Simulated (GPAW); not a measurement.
System: N.

```
N
1.0
     4.08406    0.00000    0.00000
     0.00000    4.08406    0.00000
     0.00000    0.00000    5.34591
N
4
Direct
  0.40428 0.59572 0.50000
  0.09572 0.09572 0.00000
  0.59572 0.40428 0.50000
  0.90428 0.90428 0.00000
```

Space group P4₂/mnm; a structure from a database of computed crystals, not necessarily the ambient phase; not relaxed (largest force 0.6 eV/Å).

Method: GPAW Kohn-Sham DFT of a periodic cell, PBE, GPAW PAW data sets (gpaw-data 1.2.1) in GPAW 26.7.0.

**Predict the valence pseudo-density and electron localisation function between the atoms.**

N–N (1.11 Å): the density is about 4.7 e/Å³ at the midpoint; the ELF peaks at about 0.85 between the atoms (inside overlapping PAW spheres, so only a guide) (a multiple bond).

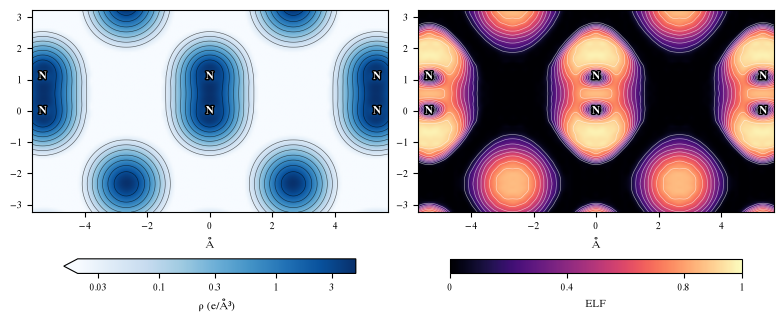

Computed valence pseudo-density and electron localisation function on the (110) plane of the conventional cell, in this order. Atoms just off the plane (N, 0.6 Å away) can leave unmarked features too.

The density is the valence pseudo-density of a PAW calculation; it isn't the true density close to the nuclei.

The PBE single point behind this (4 atoms in its input) took 60 s on one thread of Arm Neoverse V2. The host was shared with other jobs, which can slow a run.
